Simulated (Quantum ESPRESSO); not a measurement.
# Angle-resolved view of monolayer ScCl, part 4 of 12

Aim: the bands that angle-resolved photoemission would see on monolayer ScCl, and the vacuum level.

Quantum ESPRESSO 7.5; DFT, PBEsol, plane waves, ultrasoft GBRV pseudopotentials, scalar-relativistic.

So far, work function, upper face (eV): step 5 (planar potential and vacuum level) 4.49.

## Step 6: Projected DOS and spectra

projwfc.x splits the states by atom and shell, which the spectra need, since each shell has its own cross section.

projwfc.in

```
&projwfc
  prefix = 'pes'
  outdir = './tmp'
  filpdos = 'pes'
  ngauss = 0
  degauss = 0.00882
  DeltaE = 0.05
  Emin = -29.22
  Emax = 12.78
/
```

Launch:

```sh
$ OMP_NUM_THREADS=1 mpirun -n 4 projwfc.x -in projwfc.in > projwfc.out
```

Output:

```text
[banner, memory and clock lines left out]
Program PROJWFC v.7.5 starts

          URL

     ./tmp/pes.save/

     IMPORTANT: XC functional enforced from input :
     Exchange-correlation= PBESOL
                           (   1   4  10   8   0   0   0)
     Any further DFT definition will be discarded
     Please, verify this is what you really want

     Check: negative core charge=   -0.000002

     negative rho (up, down):  2.920E-02 0.000E+00

     Gaussian broadening (read from input): ngauss,degauss=   0    0.008820

     Calling projwave ....
     one sub-group per band group will be used

     linear algebra parallelized on   4 procs

  Problem Sizes
  natomwfc =           34
  nx       =           17
  nbnd     =           26
  nkstot   =           19
  npwx     =         1555
  nkb      =           72

     Atomic states used for projection
     (read from pseudopotential files):

     state #   1: atom   1 (Cl ), wfc  1 (l=0 m= 1)
     state #   2: atom   1 (Cl ), wfc  2 (l=1 m= 1)
     state #   3: atom   1 (Cl ), wfc  2 (l=1 m= 2)
     state #   4: atom   1 (Cl ), wfc  2 (l=1 m= 3)
     state #   5: atom   2 (Sc ), wfc  1 (l=0 m= 1)
     state #   6: atom   2 (Sc ), wfc  2 (l=1 m= 1)
     state #   7: atom   2 (Sc ), wfc  2 (l=1 m= 2)
     state #   8: atom   2 (Sc ), wfc  2 (l=1 m= 3)
     state #   9: atom   2 (Sc ), wfc  3 (l=0 m= 1)
     state #  10: atom   2 (Sc ), wfc  4 (l=2 m= 1)
     state #  11: atom   2 (Sc ), wfc  4 (l=2 m= 2)
     state #  12: atom   2 (Sc ), wfc  4 (l=2 m= 3)
     state #  13: atom   2 (Sc ), wfc  4 (l=2 m= 4)
     state #  14: atom   2 (Sc ), wfc  4 (l=2 m= 5)
     state #  15: atom   2 (Sc ), wfc  5 (l=1 m= 1)
     state #  16: atom   2 (Sc ), wfc  5 (l=1 m= 2)
     state #  17: atom   2 (Sc ), wfc  5 (l=1 m= 3)
     state #  18: atom   3 (Sc ), wfc  1 (l=0 m= 1)
     state #  19: atom   3 (Sc ), wfc  2 (l=1 m= 1)
     state #  20: atom   3 (Sc ), wfc  2 (l=1 m= 2)
     state #  21: atom   3 (Sc ), wfc  2 (l=1 m= 3)
     state #  22: atom   3 (Sc ), wfc  3 (l=0 m= 1)
     state #  23: atom   3 (Sc ), wfc  4 (l=2 m= 1)
     state #  24: atom   3 (Sc ), wfc  4 (l=2 m= 2)
     state #  25: atom   3 (Sc ), wfc  4 (l=2 m= 3)
     state #  26: atom   3 (Sc ), wfc  4 (l=2 m= 4)
     state #  27: atom   3 (Sc ), wfc  4 (l=2 m= 5)
     state #  28: atom   3 (Sc ), wfc  5 (l=1 m= 1)
     state #  29: atom   3 (Sc ), wfc  5 (l=1 m= 2)
     state #  30: atom   3 (Sc ), wfc  5 (l=1 m= 3)
     state #  31: atom   4 (Cl ), wfc  1 (l=0 m= 1)
     state #  32: atom   4 (Cl ), wfc  2 (l=1 m= 1)
     state #  33: atom   4 (Cl ), wfc  2 (l=1 m= 2)
     state #  34: atom   4 (Cl ), wfc  2 (l=1 m= 3)

 k =   0.0000000000  0.0000000000  0.0000000000
==== e(   1) =   -48.55766 eV ====
     psi = 0.471*[#   5]+0.471*[#  18]+0.015*[#   9]+0.015*[#  22]+0.013*[#  15]
          +0.013*[#  28]+0.001*[#   2]+0.001*[#  32]
    |psi|^2 = 1.000
==== e(   2) =   -48.51908 eV ====
     psi = 0.465*[#   5]+0.465*[#  18]+0.027*[#  15]+0.027*[#  28]+0.004*[#  10]
          +0.004*[#  23]+0.003*[#   2]+0.003*[#  32]+0.002*[#   9]+0.002*[#  22]

    |psi|^2 = 1.000
==== e(   3) =   -27.41129 eV ====
     psi = 0.488*[#   6]+0.488*[#  19]+0.008*[#  15]+0.008*[#  28]+0.002*[#   1]
          +0.002*[#  31]+0.001*[#   2]+0.001*[#  32]
    |psi|^2 = 1.000
==== e(   4) =   -27.19436 eV ====
     psi = 0.492*[#   6]+0.492*[#  19]+0.005*[#   9]+0.005*[#  22]+0.002*[#   1]
          +0.002*[#  31]
    |psi|^2 = 1.000
==== e(   5) =   -27.18997 eV ====
     psi = 0.247*[#   7]+0.247*[#   8]+0.247*[#  20]+0.247*[#  21]+0.003*[#  16]
          +0.003*[#  17]+0.003*[#  29]+0.003*[#  30]
    |psi|^2 = 1.000
==== e(   6) =   -27.18997 eV ====
     psi = 0.247*[#   7]+0.247*[#   8]+0.247*[#  20]+0.247*[#  21]+0.003*[#  16]
          +0.003*[#  17]+0.003*[#  29]+0.003*[#  30]
    |psi|^2 = 1.000
==== e(   7) =   -27.14993 eV ====
     psi = 0.246*[#   7]+0.246*[#   8]+0.246*[#  20]+0.246*[#  21]+0.003*[#  16]
          +0.003*[#  17]+0.003*[#  29]+0.003*[#  30]
    |psi|^2 = 1.000
==== e(   8) =   -27.14993 eV ====
     psi = 0.246*[#   7]+0.246*[#   8]+0.246*[#  20]+0.246*[#  21]+0.003*[#  16]
          +0.003*[#  17]+0.003*[#  29]+0.003*[#  30]
    |psi|^2 = 1.000
==== e(   9) =   -16.20749 eV ====
     psi = 0.359*[#   1]+0.359*[#  31]+0.092*[#   9]+0.092*[#  22]+0.042*[#  15]
          +0.042*[#  28]+0.004*[#   6]+0.004*[#  19]+0.002*[#   5]+0.002*[#  18]
          +0.001*[#   2]+0.001*[#  32]
    |psi|^2 = 1.000
==== e(  10) =   -16.18973 eV ====
     psi = 0.340*[#   1]+0.340*[#  31]+0.112*[#  15]+0.112*[#  28]+0.039*[#   9]
          +0.039*[#  22]+0.005*[#   6]+0.005*[#  19]+0.004*[#   5]+0.004*[#  18]

    |psi|^2 = 1.000
==== e(  11) =    -5.25781 eV ====
     psi = 0.324*[#   2]+0.324*[#  32]+0.075*[#   9]+0.075*[#  22]+0.055*[#  15]
          +0.055*[#  28]+0.022*[#  10]+0.022*[#  23]+0.013*[#   5]+0.013*[#  18]
          +0.008*[#   1]+0.008*[#  31]
    |psi|^2 = 0.996
==== e(  12) =    -4.94611 eV ====
     psi = 0.401*[#   2]+0.401*[#  32]+0.055*[#  10]+0.055*[#  23]+0.031*[#   9]
          +0.031*[#  22]+0.007*[#   1]+0.007*[#  31]+0.003*[#   5]+0.003*[#  18]
          +0.001*[#   6]+0.001*[#  19]
    |psi|^2 = 0.997
==== e(  13) =    -3.06050 eV ====
     psi = 0.218*[#   3]+0.218*[#   4]+0.218*[#  33]+0.218*[#  34]+0.019*[#  13]
          +0.019*[#  14]+0.019*[#  26]+0.019*[#  27]+0.011*[#  11]+0.011*[#  12]
          +0.011*[#  24]+0.011*[#  25]
    |psi|^2 = 0.996
==== e(  14) =    -3.06050 eV ====
     psi = 0.218*[#   3]+0.218*[#   4]+0.218*[#  33]+0.218*[#  34]+0.019*[#  13]
          +0.019*[#  14]+0.019*[#  26]+0.019*[#  27]+0.011*[#  11]+0.011*[#  12]
          +0.011*[#  24]+0.011*[#  25]
    |psi|^2 = 0.996
==== e(  15) =    -3.02973 eV ====
     psi = 0.222*[#   3]+0.222*[#   4]+0.222*[#  33]+0.222*[#  34]+0.019*[#  13]
          +0.019*[#  14]+0.019*[#  26]+0.019*[#  27]+0.008*[#  11]+0.008*[#  12]
          +0.008*[#  24]+0.008*[#  25]+0.001*[#  16]+0.001*[#  17]+0.001*[#  29]
          +0.001*[#  30]
    |psi|^2 = 0.996
==== e(  16) =    -3.02973 eV ====
     psi = 0.222*[#   3]+0.222*[#   4]+0.222*[#  33]+0.222*[#  34]+0.019*[#  13]
          +0.019*[#  14]+0.019*[#  26]+0.019*[#  27]+0.008*[#  11]+0.008*[#  12]
          +0.008*[#  24]+0.008*[#  25]+0.001*[#  16]+0.001*[#  17]+0.001*[#  29]
          +0.001*[#  30]
    |psi|^2 = 0.996
[...]
+0.103*[#  28]+0.013*[#   5]+0.013*[#  18]+0.010*[#   1]+0.010*[#  31]
          +0.006*[#   6]+0.006*[#  19]+0.001*[#  10]+0.001*[#  23]
[...]
+0.024*[#  22]+0.011*[#  15]+0.011*[#  28]+0.008*[#   1]+0.008*[#  31]
          +0.003*[#   5]+0.003*[#  18]
[...]
+0.005*[#  33]+0.005*[#  34]
[...]
+0.004*[#  30]
[...]
k =   0.0000000000  0.0962250450  0.0000000000
[...]
+0.001*[#  16]+0.001*[#  17]+0.001*[#  29]+0.001*[#  30]
[...]
+0.002*[#  31]+0.001*[#   2]+0.001*[#  32]
[...]
+0.003*[#  17]+0.003*[#  29]+0.003*[#  30]
[...]
+0.002*[#  29]+0.002*[#  30]
[...]
+0.002*[#   9]+0.002*[#  22]
[...]
+0.003*[#  17]+0.003*[#  29]+0.003*[#  30]
[...]
+0.004*[#   6]+0.004*[#  19]+0.002*[#   5]+0.002*[#  18]
[...]
+0.003*[#  16]+0.003*[#  17]+0.003*[#  29]+0.003*[#  30]
[...]
+0.004*[#  30]
[...]
+0.001*[#  19]
[...]
+0.005*[#  28]+0.004*[#   1]+0.004*[#  31]
[...]
+0.002*[#  30]
[...]
+0.002*[#  30]
[...]
+0.004*[#  11]+0.004*[#  12]+0.004*[#  24]+0.004*[#  25]
[...]
+0.002*[#   4]+0.002*[#  33]+0.002*[#  34]
[...]
+0.006*[#  33]+0.006*[#  34]+0.005*[#  10]+0.005*[#  23]
[...]
+0.005*[#  33]+0.005*[#  34]
[...]
+0.002*[#  30]
[...]
+0.001*[#   9]+0.001*[#  22]
[...]
+0.008*[#  33]+0.008*[#  34]
[...]
+0.002*[#  32]
[...]
k =   0.0000000000  0.1924500899  0.0000000000
[...]
+0.019*[#  30]+0.009*[#  15]+0.009*[#  28]
[...]
+0.002*[#  10]+0.002*[#  23]+0.002*[#   2]+0.002*[#  32]
[...]
+0.001*[#  15]+0.001*[#  28]+0.001*[#   2]+0.001*[#  32]
[...]
+0.021*[#  19]+0.004*[#   9]+0.004*[#  22]
[...]
+0.003*[#  17]+0.003*[#  29]+0.003*[#  30]
[...]
+0.001*[#   9]+0.001*[#  22]
[...]
+0.003*[#  17]+0.003*[#  29]+0.003*[#  30]
[...]
+0.002*[#  18]+0.002*[#  24]+0.002*[#  25]
[...]
+0.002*[#  34]
[...]
+0.001*[#  16]+0.001*[#  17]+0.001*[#  29]+0.001*[#  30]
[...]
+0.003*[#  30]
[...]
+0.003*[#  30]
[...]
+0.006*[#   6]+0.006*[#  19]+0.004*[#   1]+0.004*[#  31]
[...]
+0.002*[#  34]
[...]
k =   0.0000000000  0.2886751349  0.0000000000
[...]
+0.001*[#  15]+0.001*[#  28]+0.001*[#  31]+0.001*[#  32]
[...]
+0.010*[#   2]+0.010*[#  32]+0.002*[#   9]+0.002*[#  22]
[...]
k =   0.0000000000  0.3849001799  0.0000000000
[...]
+0.001*[#  16]+0.001*[#  17]+0.001*[#  29]+0.001*[#  30]
[...]
+0.002*[#  29]+0.002*[#  30]+0.001*[#  15]+0.001*[#  28]
[...]
+0.006*[#   3]+0.006*[#   4]+0.006*[#  33]+0.006*[#  34]
[...]
+0.003*[#   1]+0.003*[#  31]+0.001*[#  15]+0.001*[#  28]
[...]
k =   0.0000000000  0.4811252249  0.0000000000
[...]
k =   0.0000000000 -0.5773502698  0.0000000000
[...]
k =   0.0833333333  0.1443375673  0.0000000000
[...]
k =   0.0833333333  0.2405626123  0.0000000000
[...]
k =   0.0833333333  0.3367876573  0.0000000000
[...]
k =   0.0833333333  0.4330127022  0.0000000000
[...]
+0.114*[#  21]+0.001*[#   1]+0.001*[#  31]
[...]
+0.046*[#  21]+0.003*[#  15]+0.003*[#  28]
[...]
+0.002*[#   8]+0.002*[#  20]+0.002*[#  21]
[...]
+0.002*[#   9]+0.002*[#  22]+0.001*[#   1]+0.001*[#  31]
[...]
+0.001*[#  17]+0.001*[#  28]+0.001*[#  29]+0.001*[#  30]
[...]
+0.001*[#  22]
[...]
k =   0.0833333333  0.5292377472  0.0000000000
[...]
+0.002*[#   2]+0.002*[#  32]+0.002*[#   1]+0.002*[#  31]
[...]
+0.052*[#  21]+0.003*[#  15]+0.003*[#  28]
[...]
+0.002*[#  20]+0.002*[#  21]
[...]
+0.002*[#  20]+0.002*[#  21]
[...]
+0.001*[#  19]
[...]
+0.005*[#  29]+0.005*[#  30]+0.001*[#   6]+0.001*[#  19]
[...]
+0.002*[#   7]+0.002*[#   8]+0.002*[#  20]+0.002*[#  21]
[...]
+0.002*[#  23]
[...]
+0.002*[#  18]
[...]
+0.001*[#   8]+0.001*[#  20]+0.001*[#  21]
[...]
+0.001*[#  23]+0.001*[#  28]+0.001*[#   2]+0.001*[#  32]
[...]
+0.002*[#   1]+0.002*[#  31]
[...]
+0.001*[#  28]
[...]
+0.001*[#  16]+0.001*[#  17]+0.001*[#  29]+0.001*[#  30]
[...]
k =   0.1666666667  0.2886751346  0.0000000000
[...]
+0.001*[#  31]+0.001*[#  32]+0.001*[#  15]+0.001*[#  28]
[...]
+0.001*[#   2]+0.001*[#  32]
[...]
+0.001*[#  29]+0.001*[#  30]
[...]
+0.001*[#  21]
[...]
+0.001*[#  21]
[...]
+0.007*[#  28]+0.002*[#   5]+0.002*[#  18]
[...]
==== e(  12) =    -4.71571 eV ====
     psi = 0.174*[#   3]+0.174*[#   4]+0.174*[#  33]+0.174*[#  34]+0.062*[#   2]
[...]
+0.004*[#  31]
    |psi|^2 = 0.996
==== e(  13) =    -4.58337 eV ====
     psi = 0.382*[#   2]+0.382*[#  32]+0.023*[#   9]+0.023*[#  22]+0.017*[#  16]
[...]
+0.001*[#   8]+0.001*[#  20]+0.001*[#  21]
    |psi|^2 = 0.997
==== e(  14) =    -4.42749 eV ====
     psi = 0.362*[#   2]+0.362*[#  32]+0.028*[#   3]+0.028*[#   4]+0.028*[#  33]
[...]
+0.002*[#  27]+0.001*[#   6]+0.001*[#  19]
    |psi|^2 = 0.998
==== e(  15) =    -3.61446 eV ====
     psi = 0.216*[#   3]+0.216*[#   4]+0.216*[#  33]+0.216*[#  34]+0.021*[#  11]
[...]
|psi|^2 = 0.997
==== e(  16) =    -3.57393 eV ====
     psi = 0.219*[#   3]+0.219*[#   4]+0.219*[#  33]+0.219*[#  34]+0.016*[#  11]
[...]
+0.002*[#   2]+0.002*[#  32]
    |psi|^2 = 0.996
==== e(  17) =    -0.52647 eV ====
     psi = 0.097*[#  15]+0.097*[#  28]+0.068*[#   9]+0.068*[#  22]+0.058*[#  16]
[...]
+0.004*[#   6]+0.004*[#  19]+0.003*[#  13]+0.003*[#  14]+0.003*[#  26]
          +0.003*[#  27]+0.002*[#   1]+0.002*[#  31]+0.001*[#   7]+0.001*[#   8]
          +0.001*[#  20]+0.001*[#  21]
    |psi|^2 = 0.993
==== e(  18) =     0.75989 eV ====
     psi = 0.257*[#  10]+0.257*[#  23]+0.071*[#  13]+0.071*[#  14]+0.071*[#  26]
          +0.071*[#  27]+0.021*[#  16]+0.021*[#  17]+0.021*[#  29]+0.021*[#  30]
          +0.015*[#  11]+0.015*[#  12]+0.015*[#  24]+0.015*[#  25]+0.008*[#   2]
          +0.008*[#  32]+0.004*[#   9]+0.004*[#  22]+0.004*[#   3]+0.004*[#   4]
          +0.004*[#  33]+0.004*[#  34]
    |psi|^2 = 0.990
==== e(  19) =     1.21492 eV ====
     psi = 0.160*[#  13]+0.160*[#  14]+0.160*[#  26]+0.160*[#  27]+0.067*[#  11]
          +0.067*[#  12]+0.067*[#  24]+0.067*[#  25]+0.007*[#  16]+0.007*[#  17]
          +0.007*[#  29]+0.007*[#  30]+0.006*[#   3]+0.006*[#   4]+0.006*[#  33]
          +0.006*[#  34]+0.004*[#  15]+0.004*[#  28]+0.004*[#   9]+0.004*[#  22]

    |psi|^2 = 0.980
```

The job ended after 1.6 s (4 MPI ranks of Intel Xeon 6975P-C (Granite Rapids), shared host; 5.2 s of CPU time).

This step gave:

* zero of energy: Fermi level
* share of occupied states in no projected shell: 0.0026 of the occupied states in the window
* DOS at the Fermi level: 9.147 states/eV/cell

The DOS has structure finer than the step of the table below, so its rows give means over 2 eV, whole bins alone (the curve runs from -30.0 to 2.83 eV). Peaks (eV: height): total -28.1: 34.3, -16.5: 8.95, -5.1: 10.3, -0.1: 9.51; Cl 3p -6.1: 3.96, -5.1: 8.66, -4.4: 4.53; Sc 3d -0.1: 7.49, 1.6: 4.11, 2.1: 6.4, 2.7: 4.5; Sc 4p -16.5: 0.938, -1.0: 0.620, -0.7: 0.627, -0.1: 1.37; Sc 4s -16.9: 0.245, -6.0: 0.220, -5.2: 0.197, -1.6: 0.269.

Table of DOS by E, zero at the Fermi level; means over each step; values in states/eV/cell:

```
E (eV)   total    Cl 3p   Sc 3d    Sc 4p    Sc 4s    Cl 3s  Sc 3p
   -28    6.00   0.0199  0.0103   0.0447  0.00986  0.00825   5.91
   -26       0        0       0        0        0        0      0
   -24       0        0       0        0        0        0      0
   -22       0        0       0        0        0        0      0
   -20       0        0       0        0        0        0      0
   -18  0.0474   7.9e-5  2.8e-4  0.00811  0.00529   0.0336      0
   -16    1.95  0.00246  0.0761    0.242   0.0586     1.57      0
   -14       0        0       0        0        0        0      0
   -12       0        0       0        0        0        0      0
   -10       0        0       0        0        0        0      0
    -8       0        0       0        0        0        0      0
    -6    3.44     2.79   0.260    0.202    0.134   0.0430      0
    -4    2.56     2.22   0.236   0.0570   0.0270   0.0165      0
    -2   0.497    0.101  0.0887    0.198    0.102  0.00307      0
     0    2.44    0.109    1.84    0.388   0.0667  0.00253      0
```

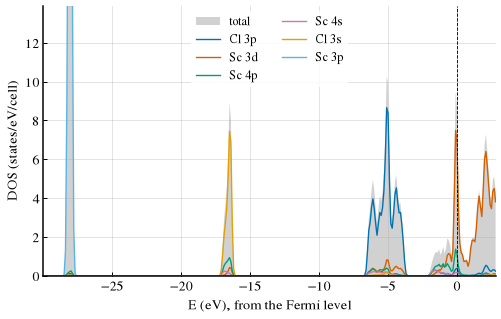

DOS, plotted against E. The peaks of deep states run off the scale.

Simulated valence spectra by photon energy, shown to 13 eV, since a deeper line would dwarf them at some energies; the 100 % can be that line's tail at the edge; this run's widths, added to any smearing of the DOS itself: Gaussian 0.2 eV, Lorentzian 0.05 eV. Intensity against binding energy, zero at the Fermi level; values in % of the maximum within 13 eV:

```
binding energy (eV)  21.2 eV   60 eV  1486.7 eV  5950 eV  9251.7 eV
                  0     42.6    72.1       8.86     5.91       6.03
                  2     1.04   0.749       1.49     2.63       3.31
                  4     36.6    20.0       33.3     28.4       25.8
                  6     45.5    24.1       44.7     43.7       43.2
                  8    0.167  0.0962      0.186    0.210      0.222
                 10   0.0520  0.0356     0.0877    0.134      0.158
                 12        -  0.0256     0.0932    0.192      0.243
```

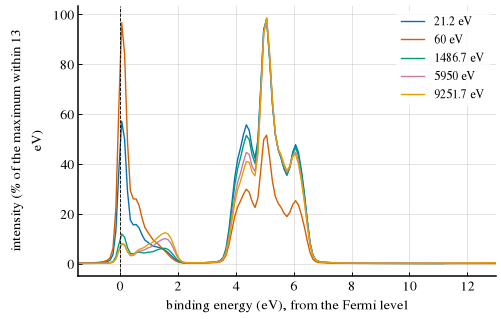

Intensity against binding energy.

Maxima picked by a test of local sharpness, so broad peaks and shoulders can be missing; peaks within 0.45 eV of a curve's cut are left out. Valence peaks, by row:

```
photon energy (eV)  binding energy (eV)  height (% of the maximum within 13 eV)  main shell  its share (%)
              21.2                6.096                                   47.73       Cl 3p          90.14
              21.2                5.046                                     100       Cl 3p          90.61
              21.2                4.396                                   56.03       Cl 3p          89.39
              21.2              0.09607                                   59.13       Sc 3d          95.22
                60                28.05                                   97.03       Sc 3p          98.03
                60                16.45                                   40.76       Cl 3s          79.69
                60                6.046                                   25.25       Cl 3p          66.38
                60                5.046                                   52.73       Cl 3p          67.04
                60                4.396                                   30.03       Cl 3p          65.06
                60              0.09607                                     100       Sc 3d           98.6
              1487                28.05                                    1307       Sc 3p          99.75
              1487                16.45                                   242.7       Cl 3s          98.95
              1487                6.046                                    46.6       Cl 3p          92.29
              1487                5.046                                     100       Cl 3p          90.67
              1487                4.396                                   51.85       Cl 3p          96.67
              1487                1.546                                   6.187       Cl 3p          54.15
              1487               0.6461                                   4.655       Sc 3d          39.36
              1487              0.09607                                   12.34       Sc 3d          62.09
              5950                28.05                                    1437       Sc 3p          99.53
              5950                16.45                                   699.8       Cl 3s          99.45
              5950                6.046                                   44.98       Cl 3p          80.82
              5950                5.046                                     100       Cl 3p          76.65
              5950                4.396                                   45.13       Cl 3p          93.89
              5950                1.546                                   10.05       Sc 4s          55.03
              5950              0.09607                                   8.324       Sc 4s          29.83
              9252                28.05                                    1387       Sc 3p          99.38
              9252                16.45                                   944.2       Cl 3s          99.49
              9252                6.046                                   44.24       Cl 3p          73.61
              9252                5.046                                     100       Cl 3p          68.66
              9252                4.396                                   41.54       Cl 3p          91.37
              9252                1.596                                   12.41       Sc 4s          63.95
              9252              0.09607                                    8.52       Sc 4s          41.57
```

The intensity has structure finer than the step of the table below, so its rows give means over 2.5 eV, whole bins alone (the curve runs from -30.0 to 1.43 eV). Peaks (eV: height): Cl K-beta -5.07: 99.8; Cl K-beta, E along x -4.37: 88.9; Cl K-beta, E along y -4.37: 88.9; Cl K-beta, E along z -5.07: 166; Cl L2,3 -16.47: 99.8.

Shapes are the site's partial DOS without matrix elements, which overweights lines from ligand s bands. Intensity against emission energy less the core level's binding energy, zero at the Fermi level; means over each step; values in % of the unpolarised maximum:

```
emission energy less the core level's binding energy (eV)  Cl K-beta  Cl K-beta, E along x  Cl K-beta, E along y  Cl K-beta, E along z  Cl L2,3  Sc L-alpha
                                                    -27.5      0.364                 0.359                 0.359                 0.375    0.139       0.309
                                                    -25.0     0.0785                0.0779                0.0779                0.0795   0.0138      0.0129
                                                    -22.5     0.0896                0.0887                0.0887                0.0911   0.0273      0.0152
                                                    -20.0      0.120                 0.119                 0.119                 0.123   0.0899      0.0293
                                                    -17.5      0.205                 0.187                 0.187                 0.240     22.3        1.84
                                                    -15.0      0.282                 0.274                 0.274                 0.298     3.73       0.528
                                                    -12.5      0.495                 0.495                 0.495                 0.496   0.0633      0.0529
                                                    -10.0       1.22                  1.24                  1.24                  1.19   0.0239      0.0884
                                                     -7.5       12.0                  14.3                  14.3                  7.50   0.0427        1.30
                                                     -5.0       73.4                  69.8                  69.8                  80.4    0.937        13.5
                                                     -2.5       9.22                  10.1                  10.1                  7.37   0.0524        2.82
                                                      0.0       2.78                  2.26                  2.26                  3.59   0.0337        30.7
```

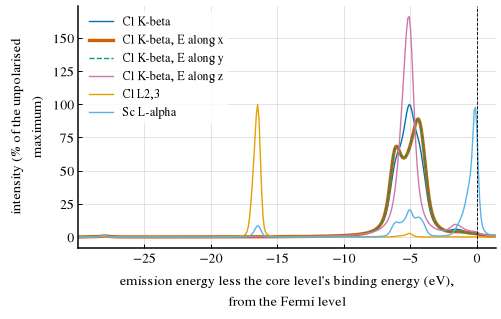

Intensity against emission energy less the core level's binding energy.

[end of part 4 of 12]

[Logs are printed without paths, hosts, clocks, repeated set-up lines and the standing remarks that a program may print on its own settings, such as how far it seeks lower states.]

[Hosts, paths, dates, database ids (printed as entryN), source tags and the programs' standing remarks are cut or masked in the printed files.]

[Maps of the electrostatic potential energy from the unnamed code leave out the sawtooth potential of an applied field or a dipole correction, so their vacuum need not be flat; work functions include it.]
